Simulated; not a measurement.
# Single-point calculation, with input and output: LiHf₄O₈ (charge +1)

LiHf₄O₈ (defect cell, 13 atoms in the cell, total charge +1), computed with DFT PBEsol, scalar-relativistic, plane waves, PAW, PAW set soft_1, no spin polarisation.

The structure derives from an entry of the Crystallography Open Database. Figures and captions count atoms from 1; the log counts them from 0 in places.

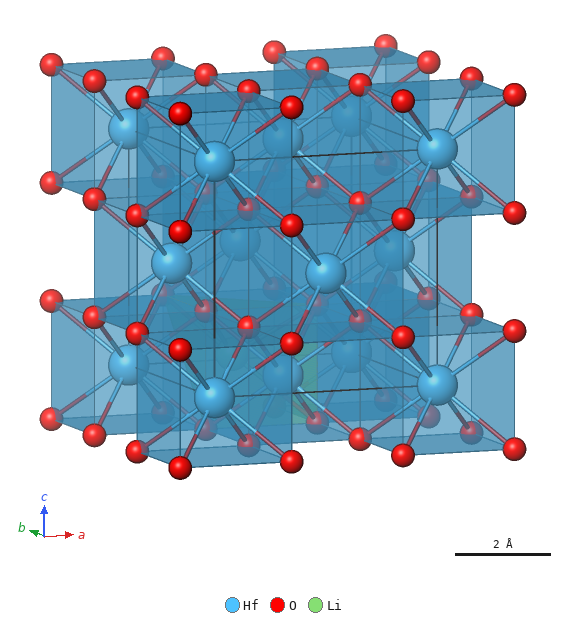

**Figure 1.** The structure as given in the input (polyhedral view of the cell of the calculation, seen slightly off an axis; polyhedra are completed across the faces of the cell).

**The input**
```yaml
crystal:
  lattice:
    - [5.0445920069, 0.0, 0.0]
    - [0.0, -5.0445920069, 0.0]
    - [0.0, 0.0, -5.0445920069]
  atoms:
    - { symbol: Hf, position: [0.0, 1.0, 1.0] }
    - { symbol: Hf, position: [0.5, 0.5, 1.0] }
    - { symbol: Hf, position: [0.5, 1.0, 0.5] }
    - { symbol: Hf, position: [0.0, 0.5, 0.5] }
    - { symbol: O, position: [0.25, 0.25, 0.25] }
    - { symbol: O, position: [0.75, 0.75, 0.25] }
    - { symbol: O, position: [0.75, 0.25, 0.75] }
    - { symbol: O, position: [0.25, 0.75, 0.75] }
    - { symbol: O, position: [0.75, 0.75, 0.75] }
    - { symbol: O, position: [0.25, 0.25, 0.75] }
    - { symbol: O, position: [0.25, 0.75, 0.25] }
    - { symbol: O, position: [0.75, 0.25, 0.25] }
    - { symbol: Li, position: [1.4166524591, 0.8750142075, 1.0416808742] }
total_charge: 1
basis:
  ecutwfc: 420
kpoints:
  mp_grid: { grid: [4, 4, 4] }
hamiltonian:
  xc: pbesol
  pseudopotentials: { kind: paw, paw: { folder: soft_1 } }
scf:
  occupations: { method: gaussian, width: 0.05 }
output:
  forces: true
  stress: true
  eigenvalues: true
  write_density: true
  write_potential: true
  elf: true
  volumetric_format: npy
```

Command:
```bash
dft run input.yaml --threads 4 --pin off --max-ram 8192MiB --backend cpu --events-out ev --progress --plain --runs-dir out
```

**The program's output**
```
Warning: [file] the record states the generating functional pbe (its physics header spells it `PBE`), which answers neither for hamiltonian.xc's functional nor for the pbesol family's — results may be inconsistent (PPs are generated against a specific XC)
Warning: [file] the record states the generating functional pbe (its physics header spells it `PBE`), which answers neither for hamiltonian.xc's functional nor for the pbesol family's — results may be inconsistent (PPs are generated against a specific XC)
Warning: [file] the record states the generating functional pbe (its physics header spells it `PBE`), which answers neither for hamiltonian.xc's functional nor for the pbesol family's — results may be inconsistent (PPs are generated against a specific XC)
Engine: dft, aarch64-unknown-linux-gnu
Pseudopotentials: kind: paw
Pseudopotential: Hf, paw, valence charge 26, recommended cutoff 420 eV (normal), [file]
Pseudopotential: O, paw, valence charge 6, recommended cutoff 420 eV (normal), [file]
Pseudopotential: Li, paw, valence charge 3, recommended cutoff 420 eV (normal), [file]
Functional definition: PBEsol
  exchange = pbesol_x
  correlation = pbesol_c
Crystal: 13 atoms, lattice volume = 128.374 Å³
Basis set: ecut = 420 eV, 2517 PW (Γ), exchange–correlation on 72×72×72 points (8 copies of the dense FFT grid, shifted against one another)
Bands: 93, of which v1, the nominal top of the filled ones, is band 77 counted from 1 (76 counted from 0)
Symmetry: 1 space group operations
Space group: P1 (ITA 1), of the structure as read, at distance tolerance 5.0e-5 Å
k-points: 36 of 64 (time reversal used)
Non-local potential: Hf, projectors of the file, l = 0: 3, l = 1: 2, l = 2: 2, l = 3: 3
Non-local potential: O, projectors of the file, l = 0: 2, l = 1: 2, l = 2: 1
Non-local potential: Li, projectors of the file, l = 0: 3, l = 1: 2, l = 2: 1
PAW form: soft (Blöchl's): semilocal exchange-correlation on the pseudo side does not see the compensation charge
PAW frozen core: Hf, regenerated for the run's functional, and the local potential with it (the file was generated under x = pbe(κ = 0.804, μ = 0.2195149727645171), c = pbe(β = 0.06672455060314922))
PAW frozen core: O, regenerated for the run's functional, and the local potential with it (the file was generated under x = pbe(κ = 0.804, μ = 0.2195149727645171), c = pbe(β = 0.06672455060314922))
PAW one-centre angular grid: Hf, 590 points (default); XC on 64 Gauss nodes
PAW one-centre angular grid: O, 110 points (default); XC on 64 Gauss nodes
PAW one-centre angular grid: Li, 110 points (default); XC on 64 Gauss nodes
Initial density: superposition of atomic densities (chi_scale 0.1, normalization cell, long waves kept (reshape's long-wave potential 0.01 eV rms))
Initial wavefunctions: pseudopotential atomic-orbital guess
Functional: x = pbesol(κ = 0.804, μ = 0.12345679012345678), c = pbesol(β = 0.046)
SCF iter   1: F=—  HF=-67129.301707 eV  |F-HF|=—  |Δ(HF+E_count)|=         —  Δρ=1.41e-1  dr2=2.49e1  ethr=3.10e-3  ⟨swp⟩=6.0  Hψ=11075  notcnv=0  defer=43
preconditioner: auto → Resta (q_TF=auto, 2.812 Å⁻¹)  ε∞=4.9  [insulator: Δε(μ)=1.015 eV  Ē_g=19.908 eV  σ=0.050 eV  W_gap=1.00  n_scr=56 (ndim 8)  ℏωp=39.3 eV  f_vac=0.000  D(μ)=0.00/eV (n_scr^D=0)  ε∞_Penn≈4.9]
SCF iter   2: F=—  HF=-67122.491471 eV  |F-HF|=—  |Δ(HF+E_count)|=    6.81e0  Δρ=5.89e-2  dr2=4.38e0  ethr=3.10e-3  ⟨swp⟩=3.0  Hψ=7194  notcnv=0  defer=291
SCF iter   3: F=—  HF=-67120.786940 eV  |F-HF|=—  |Δ(HF+E_count)|=    1.70e0  Δρ=3.00e-2  dr2=1.29e0  ethr=2.85e-3  ⟨swp⟩=2.0  Hψ=5732  notcnv=0  defer=291
SCF iter   4: F=—  HF=-67120.468018 eV  |F-HF|=—  |Δ(HF+E_count)|=   3.19e-1  Δρ=1.14e-2  dr2=1.21e-1  ethr=8.39e-4  ⟨swp⟩=3.0  Hψ=6592  notcnv=0  defer=291
SCF iter   5: F=—  HF=-67120.536744 eV  |F-HF|=—  |Δ(HF+E_count)|=   6.87e-2  Δρ=5.76e-3  dr2=4.26e-2  ethr=7.88e-5  ⟨swp⟩=2.1  Hψ=5583  notcnv=0  defer=291
SCF iter   6: F=—  HF=-67120.512106 eV  |F-HF|=—  |Δ(HF+E_count)|=   2.46e-2  Δρ=1.41e-3  dr2=2.51e-3  ethr=2.77e-5  ⟨swp⟩=2.1  Hψ=6421  notcnv=0  defer=291
SCF iter   7: F=—  HF=-67120.514883 eV  |F-HF|=—  |Δ(HF+E_count)|=   2.78e-3  Δρ=7.74e-4  dr2=7.71e-4  ethr=1.63e-6  ⟨swp⟩=2.0  Hψ=5874  notcnv=0  defer=291
SCF iter   8: F=—  HF=-67120.515548 eV  |F-HF|=—  |Δ(HF+E_count)|=   6.65e-4  Δρ=6.61e-4  dr2=4.42e-4  ethr=5.01e-7  ⟨swp⟩=2.0  Hψ=5849  notcnv=0  defer=291
SCF iter   9: F=—  HF=-67120.515504 eV  |F-HF|=—  |Δ(HF+E_count)|=   4.37e-5  Δρ=1.07e-4  dr2=1.29e-5  ethr=2.87e-7  ⟨swp⟩=2.0  Hψ=5293  notcnv=0  defer=291
SCF iter  10: F=—  HF=-67120.515112 eV  |F-HF|=—  |Δ(HF+E_count)|=   3.92e-4  Δρ=5.07e-5  dr2=2.67e-6  ethr=8.40e-9  ⟨swp⟩=2.2  Hψ=5877  notcnv=0  defer=291
SCF iter  11: F=—  HF=-67120.515113 eV  |F-HF|=—  |Δ(HF+E_count)|=   7.71e-7  Δρ=1.81e-5  dr2=3.37e-7  ethr=1.73e-9  ⟨swp⟩=2.8  Hψ=5873  notcnv=0  defer=291
SCF iter  12: F=-67120.515113 eV  HF=-67120.515113 eV  |F-HF|=4.06e-9  |Δ(HF+E_count)|=   2.71e-7  Δρ=7.35e-6  dr2=5.64e-8  ethr=6.49e-11  ⟨swp⟩=20.5  Hψ=34658  notcnv=0
SCF 1 converged in 12 iterations: F = -67120.515113 eV  dr2 = 5.64e-8
  Residual-converged pass: ⟨swp⟩=1.1  Hψ=3494  notcnv=0  max |occ|·‖R‖ = 7.0e-9 eV (tolerance 1.0e-8 eV)  dr2=5.64e-8  dr2_onsite=9.49e-9  max |Δocc| = 0.0e0
  greatest PAW one-centre occupation: 1.001 electrons in one spin orbital (limit 2), on the Li atom at site 12 (counted from 0), in its partial waves of l = 0
```

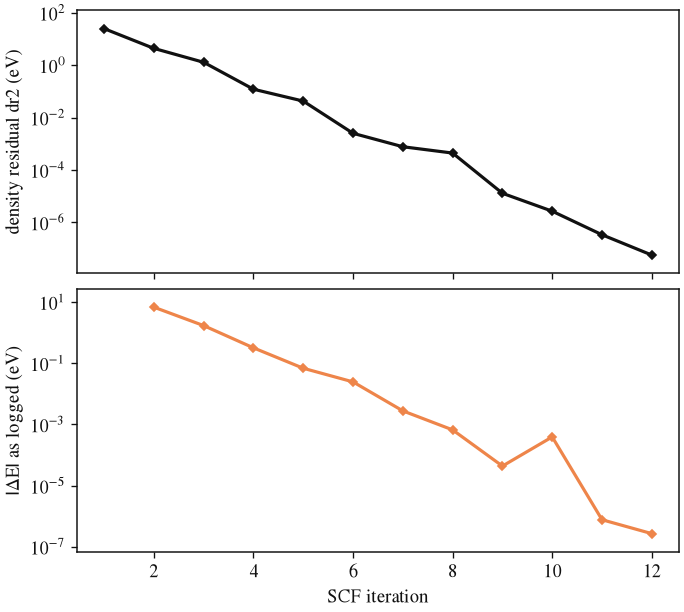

**Figure 2.** Convergence of the self-consistent field: density residual dr2 and size of the energy change against the SCF iteration. The residual falls at every step.

```
SCF converged after 12 iterations
Free energy (F): -67120.515113 eV
Harris-Foulkes:  -67120.515113 eV  (|F-HF|=4.06e-9)
Internal energy: -67120.515113 eV  (E = F + TS)
E sigma→0 (E₀):  -67120.515113 eV
Fermi energy:    16.891795 eV
--- Per-component energies (eV) ---
  E_band       = 62.316270
  E_kinetic    = 2982.226335
  E_local      = -27552.564632  (includes V_loc(G=0)·N_el)
  E_nonlocal   = 685.014163
  E_hartree    = 13158.363188
  E_xc         = -1627.151973
  E_vxc        = -1749.124387  (∫ρ·V_xc dr)
  E_paw        = -31590.937079  (= ΣΔE_a)
  E_vpaw       = -619.970510  (= ΣTr[D̂ρ^β])
  E_aug_tail   = 0.007135  (compensation charges beyond the density's cutoff)
  E_ewald      = -23180.758780
  E_core_change = 5.286528  (= ΣΔE_core)
  E_smearing   = -0.000000  (= −TS)
  E_closure    = 0.000000  (closes the sum)
  E_deformation_potential = 25.206982  (in the stress; not in F)
  Σ components = -67120.515113   (vs F -67120.515113, Δ=0.00e0)
--- Forces (eV/Å), atoms counted from 1 ---
  atom   1  Hf    -3.51275101    -1.76047890     0.63655811
  atom   2  Hf     1.93248002     6.54326454     0.99597864
  atom   3  Hf     0.93194775    -1.32628754    -1.55260243
  atom   4  Hf    -0.56335668     0.75755562    -0.31116003
  atom   5  O      0.36358582     0.47035920     0.41206263
  atom   6  O     -0.70064328    -0.36787211     0.50648786
  atom   7  O     -0.18364592     0.11590335    -0.20079906
  atom   8  O      0.25209030    -0.23493298    -0.48580542
  atom   9  O     -0.42043995    -0.22763576    -0.40155606
  atom  10  O      0.22396597     0.25924324    -0.29891309
  atom  11  O     -2.07979176     1.55268169    -2.47611811
  atom  12  O     -0.21124759     0.16208475     0.19554500
  atom  13  Li     3.96780056    -5.94394872     2.98030489
  max |Σ_I F_I| component: 6.36e-5 eV/Å
--- Stress (GPa, compression-positive) ---
       17.481102       2.132660       2.235315
        2.132658      21.790519      -0.392824
        2.235315      -0.392824      15.816089
  P = ⅓ Tr σ = 18.3626 GPa (183.626 kbar)
--- Band table (eV; the first three rows and the last of 36) ---
  k-point 0: bands = ["-45.6294", "-45.4369", "-45.3840", "-45.3624", "-29.9441", "-14.6896", "-14.5478", "-14.5199", "-14.2754", "-14.1847", "-14.1555", "-14.1164", "-14.0979", "-14.0456", "-13.9598", "-13.9418", "-13.9383", "-3.4517", "-2.0929", "-1.8121", "-1.6390", "-1.1432", "-1.1048", "-1.0974", "-0.4390", "4.4874", "4.5055", "4.5065", "4.5536", "4.5716", "4.6008", "4.6032", "4.6942", "4.7008", "4.7029", "4.7281", "4.7337", "4.7456", "4.7510", "4.7559", "4.7614", "4.7675", "4.7697", "4.7721", "4.7729", "4.7736", "4.7993", "4.8011", "4.8027", "4.8098", "4.8263", "4.8272", "4.9837", "8.6496", "8.6929", "8.7670", "9.6402", "9.6969", "9.7559", "11.5872", "11.6224", "11.7555", "11.8578", "11.8746", "11.9248", "13.3271", "13.5720", "13.6371", "13.7375", "13.7619", "13.7957", "14.7428", "14.7480", "14.7717", "15.2517", "15.4113", "15.4319", "18.3517", "18.8331", "19.1644", "19.2862", "19.3305", "20.6244", "20.8265", "21.0637", "21.2873", "22.0229", "22.0519", "22.1439", "23.4702", "23.5548", "23.6429", "23.6675"]
  k-point 1: bands = ["-45.6293", "-45.4364", "-45.3845", "-45.3625", "-29.9444", "-14.6661", "-14.5054", "-14.4519", "-14.2603", "-14.1904", "-14.1677", "-14.1514", "-14.1050", "-14.0699", "-14.0249", "-13.9533", "-13.9499", "-3.1813", "-2.0939", "-1.7423", "-1.5734", "-1.3627", "-1.1990", "-1.1203", "-0.6243", "4.4881", "4.5035", "4.5064", "4.5538", "4.5722", "4.6010", "4.6023", "4.6963", "4.7020", "4.7059", "4.7305", "4.7425", "4.7500", "4.7532", "4.7546", "4.7604", "4.7644", "4.7665", "4.7711", "4.7719", "4.7734", "4.7813", "4.7974", "4.7993", "4.8076", "4.8241", "4.8247", "4.9235", "8.9755", "9.0515", "9.3884", "9.8725", "9.9314", "10.3302", "11.0882", "11.2168", "11.3040", "11.3406", "12.0230", "12.0965", "12.8587", "13.4462", "13.6000", "13.6643", "13.7025", "14.1377", "14.1499", "14.3095", "14.7733", "14.7846", "15.2299", "15.3202", "18.6092", "19.1725", "19.5645", "19.6551", "19.7002", "20.4431", "20.7930", "20.9140", "21.9967", "22.1762", "22.2323", "22.9432", "23.1797", "23.2061", "23.5570", "23.7415"]
  k-point 2: bands = ["-45.6291", "-45.4359", "-45.3849", "-45.3626", "-29.9447", "-14.6401", "-14.4465", "-14.3165", "-14.2583", "-14.2255", "-14.2208", "-14.1996", "-14.1138", "-14.0896", "-14.0822", "-13.9683", "-13.9584", "-2.6196", "-2.4135", "-1.7490", "-1.5017", "-1.4673", "-1.2877", "-1.0432", "-0.9269", "4.4888", "4.5008", "4.5069", "4.5541", "4.5728", "4.6000", "4.6028", "4.6985", "4.7036", "4.7092", "4.7337", "4.7498", "4.7526", "4.7541", "4.7551", "4.7606", "4.7626", "4.7663", "4.7695", "4.7696", "4.7700", "4.7792", "4.7937", "4.7967", "4.8056", "4.8213", "4.8225", "4.8571", "9.5253", "9.7664", "10.1219", "10.1579", "10.4520", "10.5084", "10.6348", "10.6480", "11.0817", "11.2402", "11.8277", "12.0997", "12.6608", "12.7339", "12.8054", "12.8399", "13.7275", "13.7642", "14.5442", "14.5510", "14.6984", "14.7294", "15.1385", "15.2254", "18.8843", "19.5079", "19.9348", "20.1415", "20.1658", "20.3408", "20.5003", "20.6109", "22.4321", "22.5116", "22.5775", "22.5939", "23.0464", "23.6154", "23.6402", "23.9128"]
  k-point 35: bands = ["-45.6289", "-45.4361", "-45.3836", "-45.3639", "-29.9466", "-14.6941", "-14.4775", "-14.4664", "-14.4001", "-14.3399", "-14.1240", "-14.0667", "-14.0541", "-13.9797", "-13.9758", "-13.9527", "-13.9418", "-2.5523", "-2.3382", "-2.2001", "-2.1305", "-1.0286", "-1.0181", "-1.0037", "-0.9893", "4.4881", "4.5048", "4.5063", "4.5535", "4.5746", "4.6016", "4.6046", "4.6931", "4.7003", "4.7058", "4.7310", "4.7377", "4.7483", "4.7506", "4.7611", "4.7659", "4.7661", "4.7696", "4.7699", "4.7807", "4.7851", "4.7993", "4.8031", "4.8039", "4.8095", "4.8241", "4.8269", "4.8344", "10.3997", "10.5490", "10.6725", "10.7359", "10.8205", "10.9074", "10.9766", "10.9975", "11.8825", "11.9905", "12.0944", "12.2101", "12.6443", "12.6761", "12.6909", "12.7240", "13.3113", "13.3264", "13.4039", "13.5121", "13.5179", "13.5791", "13.5919", "13.6124", "18.9084", "19.4921", "19.7823", "20.0224", "20.1033", "20.1250", "20.1696", "20.1827", "22.3476", "22.3699", "22.4924", "22.6121", "23.7387", "24.5270", "24.5287", "24.5493"]
```

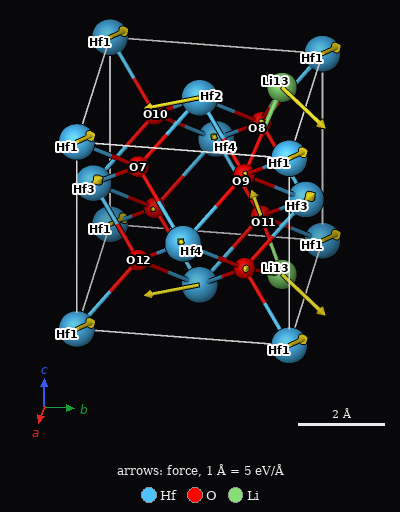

**Figure 3.** Forces on the atoms as yellow arrows (ball-and-stick view of the cell of the calculation, seen at an oblique angle; atoms are numbered from 1 in the order of the input); the smallest are left out. The largest act on Li13 (7.74 eV/Å); Hf2 (6.89 eV/Å); Hf1 (3.98 eV/Å); O11 (3.59 eV/Å). The geometry is not a stationary point of this energy.

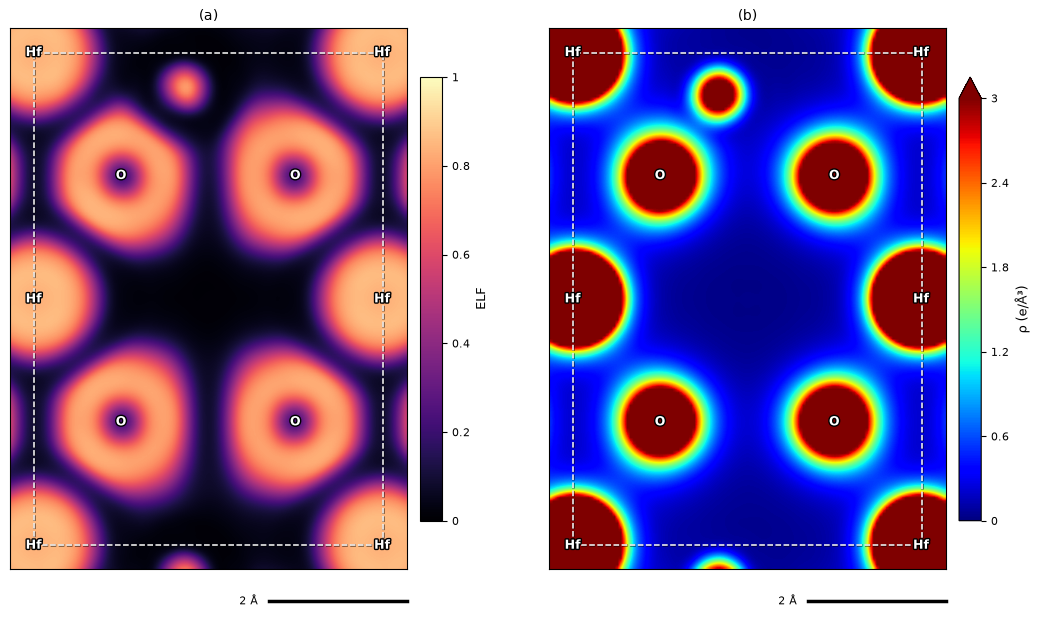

**Figure 4.** (a) ELF; (b) valence pseudo-density on the (011) plane of the calculation cell. Hf–O (2.18 Å): ρ is about 0.56 e/Å³ halfway; the ELF peaks at about 0.85 in the valence shell of O, 0.6 Å from its nucleus, and drops to about 0.20 between the two atoms. Away from the nuclei the density in this plane falls to 0.02 e/Å³ at its lowest. The strong features right at Hf lie inside the PAW spheres (semicore, d or f shells) and say nothing about bonding. The fields are those of the smooth PAW valence density.

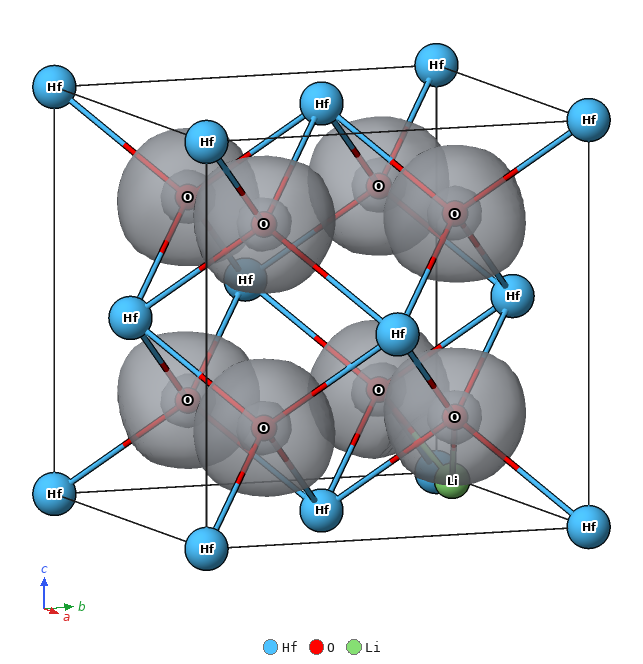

**Figure 5.** Isosurface of the ELF at 0.65 (grey), seen slightly off an axis. Only the valence region is drawn (cores and ρ < 0.01 e/Å³ removed). Sticks mark near contacts. The outline is the calculation cell. Values along the shortest contacts: Li–O (1.49 Å): the ELF is about 0.65 at the midpoint. Hf–O (2.18 Å): the ELF peaks at about 0.85 in the valence shell of O, 0.6 Å from its nucleus, and drops to about 0.15 between the two atoms.

**Results in brief**

| quantity | value |
| --- | --- |
| outcome | converged |
| electrons treated | 154 |
| free energy | −67120.5151 eV |
| Fermi energy | 16.892 eV |
| gap on the k-point mesh | 2.92 eV |
| pressure | 18.36 GPa |
| largest force (length of the vector) | 7.743 eV/Å |
| hardware | 4 threads of Arm Neoverse V1, 24 GiB of memory available, shared host |
| wall time | 24 s (CPU time 95 s) |
| peak memory | 0.71 GiB |

Warnings of the run: the PAW datasets were made with another functional. Spin–orbit coupling is left out, which matters for Hf.
